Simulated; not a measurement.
**Elastic-constant calculation, with input and output: SnS (part 1 of 2)**

SnS (Fm-3m, 2 atoms in the cell), computed with DFT PBEsol, scalar-relativistic, plane waves, PAW, no spin polarisation.

The structure derives from an entry of the Crystallography Open Database. It belongs to a series of runs on one base structure; here: elastic constants, atoms relaxed.

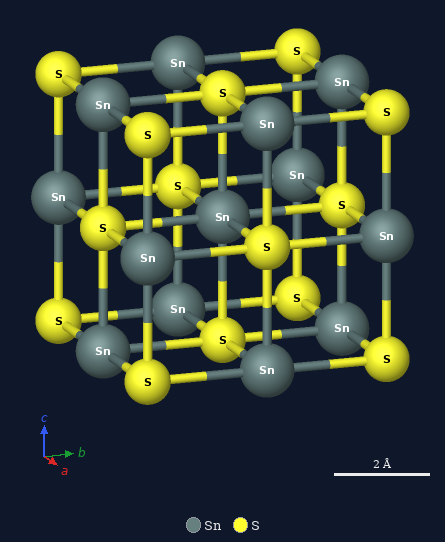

Fig. 1: The structure (ball-and-stick view of the cell 4 times as large as that of the calculation, set on its symmetry axes, seen slightly off an axis).

### Input
```yaml
crystal:
  lattice:
    - [0.0, 2.7094331543, 2.7094331543]
    - [2.7094331543, 0.0, 2.7094331543]
    - [2.7094331543, 2.7094331543, 0.0]
  atoms:
    - { symbol: Sn, position: [0.5, 0.5, 0.5] }
    - { symbol: S, position: [0.0, 0.0, 0.0] }
basis:
  ecutwfc: 420
kpoints:
  mp_grid: { grid: [12, 12, 12] }
hamiltonian:
  xc: pbesol
scf:
  occupations: { method: fixed }
output:
  forces: true
  stress: true
  eigenvalues: true
elastic:
  mode: relaxed_ion
```

Machine: 1 thread of Arm Neoverse V2, 24 GiB of memory available, shared host.

Run as:
```bash
dft run input.yaml --threads 1 --pin off --max-ram 3072MiB --backend cpu --events-out ev --progress --plain --runs-dir out
```

### The program's output
```
Engine: dft, aarch64-unknown-linux-gnu
Pseudopotentials: kind: paw
Pseudopotential: Sn, paw, valence charge 14, recommended cutoff 420 eV (normal), Sn.paw
Pseudopotential: S, paw, valence charge 6, recommended cutoff 420 eV (normal), S.paw
Functional definition: PBEsol
  exchange = pbesol_x
  correlation = pbesol_c
Crystal: 2 atoms, lattice volume = 39.780 Å³
Basis set: ecut = 420 eV, 749 PW (Γ), exchange–correlation on 54×54×54 points (8 copies of the dense FFT grid, shifted against one another)
Bands: 14, of which v1, the nominal top of the filled ones, is band 10 counted from 1 (9 counted from 0)
Symmetry: 48 space group operations
Space group: Fm-3m (ITA 225), of the structure as read, at distance tolerance 3.4e-5 Å
k-points: 72 of 1728
Non-local potential: Sn, projectors of the file, l = 0: 2, l = 1: 2, l = 2: 2, l = 3: 2
Non-local potential: S, projectors of the file, l = 0: 2, l = 1: 2, l = 2: 2
PAW form: soft (Blöchl's): semilocal exchange-correlation on the pseudo side does not see the compensation charge
PAW frozen core: Sn, regenerated for the run's functional, and the local potential with it (the file was generated under x = pbe(κ = 0.804, μ = 0.2195149727645171), c = pbe(β = 0.06672455060314922))
PAW frozen core: S, regenerated for the run's functional, and the local potential with it (the file was generated under x = pbe(κ = 0.804, μ = 0.2195149727645171), c = pbe(β = 0.06672455060314922))
PAW one-centre angular grid: Sn, 590 points (default); XC on 64 Gauss nodes
PAW one-centre angular grid: S, 110 points (default); XC on 64 Gauss nodes
Initial density: superposition of atomic densities (neutral atoms: chi_scale 0, normalization atom), corrected by the library's trained network
Initial wavefunctions: pseudopotential atomic-orbital guess
Functional: x = pbesol(κ = 0.804, μ = 0.12345679012345678), c = pbesol(β = 0.046)
SCF iter   1: F=—  HF=-6835.255580 eV  |F-HF|=—  |Δ(HF+E_count)|=         —  Δρ=4.97e-3  dr2=1.47e-2  ethr=1.77e-3  ⟨swp⟩=4.5  Hψ=5049  notcnv=0  defer=130
preconditioner: auto → none  [insulator: Δε(μ)=0.018 eV  Ē_g=18.188 eV  n_scr=14 (ndim 8)  ℏωp=26.3 eV  f_vac=0.000  ε∞_Penn≈3.1]
SCF iter   2: F=—  HF=-6835.249618 eV  |F-HF|=—  |Δ(HF+E_count)|=   5.96e-3  Δρ=1.52e-3  dr2=9.18e-4  ethr=7.33e-5  ⟨swp⟩=2.0  Hψ=2019  notcnv=0  defer=137
SCF iter   3: F=—  HF=-6835.249280 eV  |F-HF|=—  |Δ(HF+E_count)|=   3.38e-4  Δρ=5.40e-4  dr2=7.50e-5  ethr=4.59e-6  ⟨swp⟩=2.0  Hψ=1879  notcnv=0  defer=138
SCF iter   4: F=—  HF=-6835.249287 eV  |F-HF|=—  |Δ(HF+E_count)|=   6.55e-6  Δρ=2.10e-4  dr2=8.45e-6  ethr=3.75e-7  ⟨swp⟩=1.8  Hψ=1195  notcnv=0  defer=68
SCF iter   5: F=—  HF=-6835.249292 eV  |F-HF|=—  |Δ(HF+E_count)|=   4.88e-6  Δρ=2.58e-5  dr2=1.73e-7  ethr=4.23e-8  ⟨swp⟩=1.0  Hψ=1008  notcnv=0  defer=1
SCF iter   6: F=—  HF=-6835.249292 eV  |F-HF|=—  |Δ(HF+E_count)|=   3.65e-7  Δρ=2.60e-6  dr2=1.21e-9  ethr=8.63e-10  ⟨swp⟩=2.0  Hψ=1667  notcnv=0
SCF iter   7: F=—  HF=-6835.249292 eV  |F-HF|=—  |Δ(HF+E_count)|=  1.64e-11  Δρ=1.71e-7  dr2=1.07e-11  ethr=6.03e-12  ⟨swp⟩=2.0  Hψ=1727  notcnv=0
SCF iter   8: F=—  HF=-6835.249292 eV  |F-HF|=—  |Δ(HF+E_count)|=  5.46e-12  Δρ=2.11e-8  dr2=1.91e-13  ethr=5.33e-14 (applied; sched 1.00e-12)  ⟨swp⟩=2.0  Hψ=1728  notcnv=0
SCF iter   9: F=-6835.249292 eV  HF=-6835.249292 eV  |F-HF|=1.82e-12  |Δ(HF+E_count)|=  1.82e-12  Δρ=5.21e-9  dr2=1.05e-14  ethr=1.00e-12  ⟨swp⟩=5.2  Hψ=4350  notcnv=0
SCF 1 converged in 9 iterations: F = -6835.249292 eV  dr2 = 1.05e-14
  greatest PAW one-centre occupation: 0.993 electrons in one spin orbital (limit 2), on the Sn atom at site 0 (counted from 0), in its partial waves of l = 2
Crystal: 2 atoms, lattice volume = 39.621 Å³
Symmetry: 16 space group operations
k-points: 163 of 1728
Initial density: handed on by an earlier stage of this run
Initial wavefunctions: those handed on with the density
iter 1 solved again at ethr=5.18e-8 eV; its pass at ethr=3.10e-3 eV (dr2=1.04e-5 eV) is discarded
SCF iter   1: F=—  HF=-6835.233820 eV  |F-HF|=—  |Δ(HF+E_count)|=         —  Δρ=2.01e-4  dr2=1.61e-5  ethr=5.18e-8  ⟨swp⟩=3.0  Hψ=13786  notcnv=0  defer=323
preconditioner: auto → none  [insulator: Δε(μ)=0.004 eV  Ē_g=18.230 eV  n_scr=14 (ndim 8)  ℏωp=26.4 eV  f_vac=0.000  ε∞_Penn≈3.1]
SCF iter   2: F=—  HF=-6835.233808 eV  |F-HF|=—  |Δ(HF+E_count)|=   1.21e-5  Δρ=8.20e-5  dr2=2.32e-6  ethr=5.18e-8  ⟨swp⟩=2.3  Hψ=3059  notcnv=0  defer=166
SCF iter   3: F=—  HF=-6835.233807 eV  |F-HF|=—  |Δ(HF+E_count)|=   9.82e-7  Δρ=1.81e-5  dr2=1.52e-7  ethr=1.16e-8  ⟨swp⟩=2.0  Hψ=3071  notcnv=0  defer=16
SCF iter   4: F=—  HF=-6835.233807 eV  |F-HF|=—  |Δ(HF+E_count)|=   2.91e-8  Δρ=5.44e-6  dr2=1.18e-8  ethr=7.61e-10  ⟨swp⟩=2.5  Hψ=3499  notcnv=0  defer=17
SCF iter   5: F=—  HF=-6835.233807 eV  |F-HF|=—  |Δ(HF+E_count)|=  1.59e-10  Δρ=1.05e-6  dr2=3.25e-10  ethr=5.88e-11  ⟨swp⟩=2.1  Hψ=2803  notcnv=0  defer=17
SCF iter   6: F=—  HF=-6835.233807 eV  |F-HF|=—  |Δ(HF+E_count)|=  3.18e-11  Δρ=1.88e-7  dr2=5.55e-12  ethr=1.62e-12  ⟨swp⟩=2.0  Hψ=3887  notcnv=0  defer=17
SCF iter   7: F=-6835.233807 eV  HF=-6835.233807 eV  |F-HF|=9.09e-13  |Δ(HF+E_count)|=  7.28e-12  Δρ=2.06e-8  dr2=6.02e-14  ethr=1.00e-12  ⟨swp⟩=3.8  Hψ=9578  notcnv=0
SCF 2 converged in 7 iterations: F = -6835.233807 eV  dr2 = 6.02e-14
Crystal: 2 atoms, lattice volume = 39.939 Å³
iter 1 solved again at ethr=6.85e-11 eV; its pass at ethr=3.10e-3 eV (dr2=1.37e-8 eV) is discarded
SCF iter   1: F=—  HF=-6835.263623 eV  |F-HF|=—  |Δ(HF+E_count)|=         —  Δρ=5.92e-6  dr2=1.48e-8  ethr=6.85e-11  ⟨swp⟩=3.0  Hψ=13365  notcnv=0  defer=166
preconditioner: auto → none  [insulator: Δε(μ)=0.000 eV  Ē_g=18.197 eV  n_scr=14 (ndim 8)  ℏωp=26.3 eV  f_vac=0.000  ε∞_Penn≈3.1]
SCF iter   2: F=—  HF=-6835.263615 eV  |F-HF|=—  |Δ(HF+E_count)|=   8.75e-6  Δρ=2.79e-6  dr2=1.89e-9  ethr=6.85e-11  ⟨swp⟩=2.4  Hψ=3398  notcnv=0  defer=166
SCF iter   3: F=—  HF=-6835.263615 eV  |F-HF|=—  |Δ(HF+E_count)|=  1.68e-10  Δρ=1.29e-6  dr2=2.53e-10  ethr=9.46e-12  ⟨swp⟩=2.2  Hψ=2934  notcnv=0  defer=166
SCF iter   4: F=—  HF=-6835.263615 eV  |F-HF|=—  |Δ(HF+E_count)|=  2.08e-10  Δρ=3.97e-7  dr2=2.46e-11  ethr=1.27e-12  ⟨swp⟩=1.0  Hψ=2282  notcnv=0  defer=166
SCF iter   5: F=—  HF=-6835.263615 eV  |F-HF|=—  |Δ(HF+E_count)|=  2.18e-11  Δρ=6.53e-8  dr2=5.83e-13  ethr=1.23e-13 (applied; sched 1.00e-12)  ⟨swp⟩=2.0  Hψ=3102  notcnv=0  defer=166
SCF iter   6: F=-6835.263615 eV  HF=-6835.263615 eV  |F-HF|=1.82e-12  |Δ(HF+E_count)|=    0.00e0  Δρ=6.09e-9  dr2=4.12e-15  ethr=1.00e-12  ⟨swp⟩=4.2  Hψ=7043  notcnv=0
SCF 3 converged in 6 iterations: F = -6835.263615 eV  dr2 = 4.12e-15
Crystal: 2 atoms, lattice volume = 39.860 Å³
SCF iter   1: F=—  HF=-6835.256598 eV  |F-HF|=—  |Δ(HF+E_count)|=         —  Δρ=7.46e-7  dr2=8.40e-12  ethr=1.00e-12  ⟨swp⟩=6.6  Hψ=14328  notcnv=0  defer=242
preconditioner: auto → none  [insulator: Δε(μ)=0.013 eV  Ē_g=18.206 eV  n_scr=14 (ndim 8)  ℏωp=26.3 eV  f_vac=0.000  ε∞_Penn≈3.1]
SCF iter   2: F=—  HF=-6835.256598 eV  |F-HF|=—  |Δ(HF+E_count)|=  3.54e-10  Δρ=3.73e-7  dr2=2.07e-12  ethr=4.20e-14 (applied; sched 1.00e-12)  ⟨swp⟩=2.2  Hψ=5064  notcnv=0  defer=242
SCF iter   3: F=-6835.256598 eV  HF=-6835.256598 eV  |F-HF|=3.64e-12  |Δ(HF+E_count)|=  1.18e-10  Δρ=2.41e-8  dr2=6.19e-14  ethr=1.00e-12  ⟨swp⟩=3.0  Hψ=8305  notcnv=0
SCF 4 converged in 3 iterations: F = -6835.256598 eV  dr2 = 6.19e-14
Crystal: 2 atoms, lattice volume = 39.700 Å³
SCF iter   1: F=—  HF=-6835.241700 eV  |F-HF|=—  |Δ(HF+E_count)|=         —  Δρ=3.82e-7  dr2=7.24e-12  ethr=1.00e-12  ⟨swp⟩=7.3  Hψ=14090  notcnv=0  defer=177
preconditioner: auto → none  [insulator: Δε(μ)=0.015 eV  Ē_g=18.223 eV  n_scr=14 (ndim 8)  ℏωp=26.4 eV  f_vac=0.000  ε∞_Penn≈3.1]
SCF iter   2: F=—  HF=-6835.241700 eV  |F-HF|=—  |Δ(HF+E_count)|=  1.82e-11  Δρ=1.85e-7  dr2=1.69e-12  ethr=3.62e-14 (applied; sched 1.00e-12)  ⟨swp⟩=2.2  Hψ=4721  notcnv=0  defer=177
SCF iter   3: F=-6835.241700 eV  HF=-6835.241700 eV  |F-HF|=9.09e-13  |Δ(HF+E_count)|=  4.55e-12  Δρ=3.31e-8  dr2=9.98e-14  ethr=1.00e-12  ⟨swp⟩=3.2  Hψ=8386  notcnv=0
SCF 5 converged in 3 iterations: F = -6835.241700 eV  dr2 = 9.98e-14
Symmetry: 8 space group operations
k-points: 280 of 1728
iter 1 solved again at ethr=7.48e-9 eV; its pass at ethr=3.10e-3 eV (dr2=1.50e-6 eV) is discarded
SCF iter   1: F=—  HF=-6835.249269 eV  |F-HF|=—  |Δ(HF+E_count)|=         —  Δρ=5.74e-5  dr2=7.47e-7  ethr=7.48e-9  ⟨swp⟩=3.0  Hψ=23781  notcnv=0  defer=556
preconditioner: auto → none  [insulator: Δε(μ)=0.002 eV  Ē_g=18.211 eV  n_scr=14 (ndim 8)  ℏωp=26.3 eV  f_vac=0.000  ε∞_Penn≈3.1]
SCF iter   2: F=—  HF=-6835.249261 eV  |F-HF|=—  |Δ(HF+E_count)|=   8.36e-6  Δρ=2.76e-5  dr2=1.62e-7  ethr=3.73e-9  ⟨swp⟩=1.0  Hψ=3920  notcnv=0  defer=556
SCF iter   3: F=—  HF=-6835.249261 eV  |F-HF|=—  |Δ(HF+E_count)|=   3.84e-8  Δρ=1.78e-6  dr2=6.00e-10  ethr=8.08e-10  ⟨swp⟩=1.7  Hψ=5029  notcnv=0  defer=556
SCF iter   4: F=—  HF=-6835.249261 eV  |F-HF|=—  |Δ(HF+E_count)|=  3.17e-10  Δρ=2.07e-7  dr2=2.06e-11  ethr=3.00e-12  ⟨swp⟩=2.3  Hψ=5917  notcnv=0  defer=556
SCF iter   5: F=—  HF=-6835.249261 eV  |F-HF|=—  |Δ(HF+E_count)|=  2.73e-12  Δρ=1.17e-7  dr2=9.34e-12  ethr=1.03e-13 (applied; sched 1.00e-12)  ⟨swp⟩=2.6  Hψ=6196  notcnv=0  defer=556
SCF iter   6: F=-6835.249261 eV  HF=-6835.249261 eV  |F-HF|=5.46e-12  |Δ(HF+E_count)|=  1.82e-12  Δρ=1.55e-8  dr2=3.32e-14  ethr=1.00e-12  ⟨swp⟩=4.0  Hψ=16588  notcnv=0
SCF 6 converged in 6 iterations: F = -6835.249261 eV  dr2 = 3.32e-14
iter 1 solved again at ethr=9.22e-12 eV; its pass at ethr=3.10e-3 eV (dr2=1.84e-9 eV) is discarded
SCF iter   1: F=—  HF=-6835.249269 eV  |F-HF|=—  |Δ(HF+E_count)|=         —  Δρ=2.35e-6  dr2=2.00e-9  ethr=9.22e-12  ⟨swp⟩=3.0  Hψ=23051  notcnv=0  defer=287
SCF iter   2: F=—  HF=-6835.249261 eV  |F-HF|=—  |Δ(HF+E_count)|=   8.40e-6  Δρ=1.15e-6  dr2=3.02e-10  ethr=9.22e-12  ⟨swp⟩=2.1  Hψ=6655  notcnv=0  defer=287
SCF iter   3: F=—  HF=-6835.249261 eV  |F-HF|=—  |Δ(HF+E_count)|=  1.53e-10  Δρ=4.68e-7  dr2=4.82e-11  ethr=1.51e-12  ⟨swp⟩=2.1  Hψ=5044  notcnv=0  defer=287
SCF iter   4: F=—  HF=-6835.249261 eV  |F-HF|=—  |Δ(HF+E_count)|=  3.91e-11  Δρ=5.52e-8  dr2=1.49e-12  ethr=2.41e-13 (applied; sched 1.00e-12)  ⟨swp⟩=2.0  Hψ=4711  notcnv=0  defer=287
SCF iter   5: F=-6835.249261 eV  HF=-6835.249261 eV  |F-HF|=0.00e0  |Δ(HF+E_count)|=    0.00e0  Δρ=1.06e-8  dr2=2.09e-14  ethr=1.00e-12  ⟨swp⟩=3.0  Hψ=15360  notcnv=0
SCF 7 converged in 5 iterations: F = -6835.249261 eV  dr2 = 2.09e-14
```

Run time: the PBEsol elastic-constant run behind this (2 atoms in its input) needed 48 s (wall time) on one thread of Arm Neoverse V2. The machine was shared, and the program was a development build.
